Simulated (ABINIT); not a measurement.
## What self-consistency adds to GW gaps

How far do iterated schemes move the gap beyond G0W0, and is the step the same for all crystals?

Gaps and energies not marked as measured are computed: ABINIT 10.8.3, plane waves, norm-conserving files.

The database entry behind the starting cell differs from later determinations by our own check (0.1 to 0.3 % short, probably kX units), so it need not match the best structure at ambient conditions.

In doubt: a PseudoDojo file used here is known to give poor structures and forces (in some of the runs), which bears on pressures, cells, forces and phonons.

## 1. Method

Loops that did not settle are left out of this table. Each loop was run until the gap settled to 0.01 to 0.02 eV. evGW0 updates the levels in G alone, evGW those in G and W, QSGW levels and orbitals. Where a scheme ran at other bands or cutoff, its change from its own G0W0 step is added to the G0W0 column.

One of the inputs, for Cu2O (Cuprite):

```
acell 3*1.0 Angstrom
rprim 
  4.260000000000 0.000000000000 0.000000000000
  0.000000000000 4.260000000000 0.000000000000
  0.000000000000 0.000000000000 4.260000000000
ntypat 2
znucl 29 8
natom 6
typat 1 1 1 1 2 2
xred 
  0.250000000000 0.250000000000 0.250000000000
  0.250000000000 0.750000000000 0.750000000000
  0.750000000000 0.750000000000 0.250000000000
  0.750000000000 0.250000000000 0.750000000000
  0.000000000000 0.000000000000 0.000000000000
  0.500000000000 0.500000000000 0.500000000000
pp_dirpath "pseudos"
pseudos "Cu.upf, O.upf"
ecut 38
ngkpt 4 4 4
nshiftk 1
shiftk 0 0 0
kptopt 1
chksymbreak 0
istwfk *1
occopt 1
irdwfk 1
optdriver 4
nband 128
gwcalctyp 0
ecutsigx 38
symsigma 1
nkptgw 1
kptgw 
  0.0000000000 0.0000000000 0.0000000000
bdgw 
  42 47
ecuteps 3.8
irdscr 1
ppmodel 1
indata_prefix "in"
outdata_prefix "out"
tmpdata_prefix "tmp"
```

## 2. The crystals

```csv
crystal,space group,atoms,Å³/atom,start,mesh,bands,screening cutoff (eV)
Cu2O (Cuprite),Pn-3m,6,12.9,LDA,4×4×4,128,103.4
Cs2InAgCl6 (Fm-3m),Fm-3m,10,28.7,PBEsol,2×2×2,240,106.1
BaIBr (Pnma),Pnma,12,38.4,PBEsol,2×2×1,297,89.8
KRb2ScF6 (Fm-3m),Fm-3m,10,18.3,LDA,2×2×2,263,130.6
Cs2SnBr6 (Fm-3m),Fm-3m,9,36.8,LDA,2×2×2,290,106.1
TiO2 (Anatase),I4_1/amd,6,11.4,LDA,4×4×4,117,106.1
InF3 (R-3c),R-3c,8,14.4,LDA,4×4×4,104,89.8
```

## 3. Gaps on the mesh

In eV.

```csv
crystal,start,G0W0,evGW0
Cu2O (Cuprite),0.51,1.34,1.47
Cs2InAgCl6 (Fm-3m),1.04,3.00,3.26
BaIBr (Pnma),3.42,4.99,5.18
KRb2ScF6 (Fm-3m),6.25,9.82,10.33
Cs2SnBr6 (Fm-3m),1.22,3.73,4.04
TiO2 (Anatase),2.09,3.74,4.07
InF3 (R-3c),4.01,7.98,8.52
```

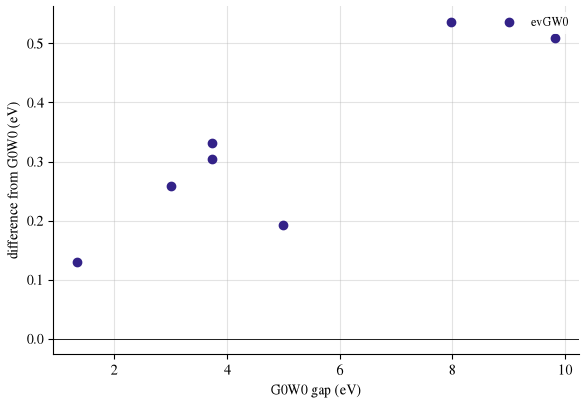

Each treatment against G0W0.

## 4. Differences

```csv
treatment,crystals,mean change from G0W0 (eV),least,most,mean change (% of the gap)
evGW0,7,+0.32,+0.13,+0.54,+7
```

## 5. Outcome

```
crystals     : 7
against G0W0 : evGW0, +0.32 eV on average
```

Against G0W0 the mean changes are +0.32 eV (evGW0). With W fixed, the step comes from the poles of G moving away from the gap. Relative to its gap, Cu2O (Cuprite) responds most to evGW0: +0.13 eV on 1.34 eV. For evGW0 the change grows with the gap (correlation 0.88). Vertex terms are left out. For Cs2InAgCl6 and Cu2O: a d shell, filled or nearly so, lies near the gap. One-shot GW converges very slowly in bands there, not always from below, and on a semilocal start the gap tends to come out low; starts rich in exact exchange can overshoot instead. For BaIBr, Cs2InAgCl6, Cs2SnBr6, InF3 and KRb2ScF6: the many-body steps are scalar-relativistic: spin-orbit coupling is not in them.

Wall times in the study that this comes from, which may hold more runs than are used here (ABINIT), on shared hosts:

| run | level | formula | atoms | k-mesh | cutoff | bands | screening cutoff | frequencies | hardware | runs | wall time |
| --- | --- | --- | --- | --- | --- | --- | --- | --- | --- | --- | --- |
| SCF | LDA | InF3 | 8 | 4×4×4 | 36 Ha | – | – | – | 8 MPI ranks of Arm Neoverse V2 | 1 | 45 s |
| bands | LDA | InF3 | 8 | – | 36 Ha | – | – | – | 8 MPI ranks of Arm Neoverse V2 | 1 | 42 s |
| states at fixed density | LDA | InF3 | 8 | 4×4×4 | 36 Ha | 114 | – | – | 8 MPI ranks of Arm Neoverse V2 | 1 | 54 s |
| screening | LDA | InF3 | 8 | 4×4×4 | 36 Ha | 104 | 3.3 Ha | plasmon pole | 8 MPI ranks of Arm Neoverse V2 | 1 | 3.2 min |
| G0W0 self-energy | LDA | InF3 | 8 | 4×4×4 | 36 Ha | 104 | 3.3 Ha | plasmon pole | 8 MPI ranks of Arm Neoverse V2 | 1 | 10 s |
| evGW0 self-energy, one cycle | LDA | InF3 | 8 | 4×4×4 | 36 Ha | 104 | 3.3 Ha | plasmon pole | 8 MPI ranks of Arm Neoverse V2 | 3 | 8.5 min each |
| screening, one cycle | LDA | InF3 | 8 | 4×4×4 | 36 Ha | 104 | 3.3 Ha | plasmon pole | 8 MPI ranks of Arm Neoverse V2 | 6 | 42 s to 2.6 min each |
| evGW self-energy, one cycle | LDA | InF3 | 8 | 4×4×4 | 36 Ha | 104 | 3.3 Ha | plasmon pole | 8 MPI ranks of Arm Neoverse V2 | 2 | 8.5 min each |
| SCF | LDA | TiO2; Cs2SnBr6 | 6 to 9 | 4×4×4 to 8×8×8 | 38 Ha | – | – | – | 4 MPI ranks of Arm Neoverse V1 | 2 | 3.9 to 7.7 min each |
| bands | LDA | TiO2 | 6 | – | 38 Ha | – | – | – | 4 MPI ranks of Arm Neoverse V1 | 1 | 99 s |
| states at fixed density | LDA | TiO2 | 6 | 4×4×4 | 38 Ha | 127 | – | – | 4 MPI ranks of Arm Neoverse V1 | 1 | 1.8 min |
| screening | LDA | TiO2; Cs2SnBr6 | 6 to 9 | 2×2×2 to 4×4×4 | 38 Ha | 117 to 290 | 3.9 Ha | plasmon pole | 4 MPI ranks of Arm Neoverse V1 | 2 | 9.9 to 27 min each |
| G0W0 self-energy | LDA | TiO2; Cs2SnBr6 | 6 to 9 | 2×2×2 to 4×4×4 | 38 Ha | 117 to 290 | 3.9 Ha | plasmon pole | 4 MPI ranks of Arm Neoverse V1 | 2 | 50 to 82 s each |
| evGW0 self-energy, one cycle | LDA | TiO2; Cs2SnBr6 | 6 to 9 | 2×2×2 to 4×4×4 | 38 Ha | 117 to 290 | 3.9 Ha | plasmon pole | 4 MPI ranks of Arm Neoverse V1 | 7 | 20 to 25 min each |
| screening, one cycle | LDA | TiO2; Cs2SnBr6 | 6 to 9 | 2×2×2 to 4×4×4 | 38 Ha | 117 to 290 | 3.9 Ha | plasmon pole | 4 MPI ranks of Arm Neoverse V1 | 4 | 73 s to 27 min each |
| states at fixed density | LDA | Cs2SnBr6 | 9 | 2×2×2 | 38 Ha | 318 | – | – | 3 MPI ranks of Arm Neoverse V1 | 1 | 14 min |
| SCF | LDA | KRb2ScF6 | 10 | 4×4×4 | 36 Ha | – | – | – | 4 MPI ranks of Intel Xeon 6975P-C (Granite Rapids) | 1 | 2.8 min |
| bands | LDA | KRb2ScF6 | 10 | – | 36 Ha | – | – | – | 4 MPI ranks of Intel Xeon 6975P-C (Granite Rapids) | 1 | 6.4 min |
| states at fixed density | LDA | KRb2ScF6 | 10 | 2×2×2 | 36 Ha | 289 | – | – | 3 MPI ranks of Intel Xeon 6975P-C (Granite Rapids) | 1 | 8.7 min |
| screening | LDA | KRb2ScF6 | 10 | 2×2×2 | 36 Ha | 263 | 4.8 Ha | plasmon pole | 4 MPI ranks of Intel Xeon 6975P-C (Granite Rapids) | 1 | 5.3 min |
| G0W0 self-energy | LDA | KRb2ScF6 | 10 | 2×2×2 | 36 Ha | 263 | 4.8 Ha | plasmon pole | 4 MPI ranks of Intel Xeon 6975P-C (Granite Rapids) | 1 | 51 s |
| evGW0 self-energy, one cycle | LDA | KRb2ScF6 | 10 | 2×2×2 | 36 Ha | 263 | 4.8 Ha | plasmon pole | 4 MPI ranks of Intel Xeon 6975P-C (Granite Rapids) | 3 | 14 to 15 min each |
| screening, one cycle | LDA | KRb2ScF6 | 10 | 2×2×2 | 36 Ha | 263 | 4.8 Ha | plasmon pole | 4 MPI ranks of Intel Xeon 6975P-C (Granite Rapids) | 4 | 99 s to 4.4 min each |
| evGW self-energy, one cycle | LDA | KRb2ScF6 | 10 | 2×2×2 | 36 Ha | 263 | 4.8 Ha | plasmon pole | 4 MPI ranks of Intel Xeon 6975P-C (Granite Rapids) | 1 | 15 min |
| SCF | PBEsol | BaIBr; Cs2InAgCl6 | 10 to 12 | 2×4×2 to 4×4×4 | 31 Ha to 39 Ha | – | – | – | 8 MPI ranks of Arm Neoverse V2 | 2 | 1.8 to 3 min each |
| states at fixed density | PBEsol | BaIBr | 12 | 2×2×1 | 31 Ha | 325 | – | – | 4 MPI ranks × 2 threads of Arm Neoverse V2 | 1 | 6.3 min |
| screening | PBEsol | BaIBr; Cs2InAgCl6 | 10 to 12 | 2×2×1 to 2×2×2 | 31 Ha to 39 Ha | 240 to 297 | 3.3 Ha to 3.9 Ha | plasmon pole | 8 MPI ranks of Arm Neoverse V2 | 2 | 2.5 to 5.7 min each |
| G0W0 self-energy | PBEsol | BaIBr; Cs2InAgCl6 | 10 to 12 | 2×2×1 to 2×2×2 | 31 Ha to 39 Ha | 240 to 297 | 3.3 Ha to 3.9 Ha | plasmon pole | 8 MPI ranks of Arm Neoverse V2 | 2 | 14 to 24 s each |
| evGW0 self-energy, one cycle | PBEsol | BaIBr; Cs2InAgCl6 | 10 to 12 | 2×2×1 to 2×2×2 | 31 Ha to 39 Ha | 240 to 297 | 3.3 Ha to 3.9 Ha | plasmon pole | 8 MPI ranks of Arm Neoverse V2 | 7 | 5.9 to 11 min each |
| states at fixed density | PBEsol | Cs2InAgCl6 | 10 | 2×2×2 | 39 Ha | 264 | – | – | 3 MPI ranks × 2 threads of Arm Neoverse V2 | 1 | 3.9 min |
| screening, one cycle | PBEsol | Cs2InAgCl6 | 10 | 2×2×2 | 39 Ha | 240 | 3.9 Ha | plasmon pole | 8 MPI ranks of Arm Neoverse V2 | 6 | 33 s to 2.2 min each |
| evGW self-energy, one cycle | PBEsol | Cs2InAgCl6 | 10 | 2×2×2 | 39 Ha | 240 | 3.9 Ha | plasmon pole | 8 MPI ranks of Arm Neoverse V2 | 2 | 5.9 min each |
| SCF | LDA | Cu2O | 6 | 6×6×6 | 38 Ha | – | – | – | 4 MPI ranks of Intel Xeon Platinum 8259CL at 2.50GHz (Skylake/Cascade Lake) | 1 | 2.4 min |
| bands | LDA | Cu2O | 6 | – | 38 Ha | – | – | – | 4 MPI ranks of Intel Xeon Platinum 8259CL at 2.50GHz (Skylake/Cascade Lake) | 1 | 3 min |
| states at fixed density | LDA | Cu2O | 6 | 4×4×4 | 38 Ha | 140 | – | – | 4 MPI ranks of Intel Xeon Platinum 8259CL at 2.50GHz (Skylake/Cascade Lake) | 1 | 2.3 min |
| screening | LDA | Cu2O | 6 | 4×4×4 | 38 Ha | 128 | 3.8 Ha | plasmon pole | 4 MPI ranks of Intel Xeon Platinum 8259CL at 2.50GHz (Skylake/Cascade Lake) | 1 | 3.8 min |
| G0W0 self-energy | LDA | Cu2O | 6 | 4×4×4 | 38 Ha | 128 | 3.8 Ha | plasmon pole | 4 MPI ranks of Intel Xeon Platinum 8259CL at 2.50GHz (Skylake/Cascade Lake) | 1 | 17 s |
| evGW0 self-energy, one cycle | LDA | Cu2O | 6 | 4×4×4 | 38 Ha | 128 | 3.8 Ha | plasmon pole | 4 MPI ranks of Intel Xeon Platinum 8259CL at 2.50GHz (Skylake/Cascade Lake) | 4 | 23 to 26 min each |
| screening, one cycle | LDA | Cu2O | 6 | 4×4×4 | 38 Ha | 128 | 3.8 Ha | plasmon pole | 4 MPI ranks of Intel Xeon Platinum 8259CL at 2.50GHz (Skylake/Cascade Lake) | 1 | 60 s |

Each time is that of one step. Some steps read the files of earlier runs, which need not all be listed here.

[Logs are printed without paths, hosts, clocks, repeated set-up lines and the standing remarks that a program may print on its own settings, such as how far it seeks lower states.]

[Left out beforehand: crystals with runaway screening, known faults of the files or negative or very small gaps, and measured values struck by readers.]

[Hosts, paths, dates, database ids (printed as entryN), source tags and the programs' standing remarks are cut or masked in the printed files.]
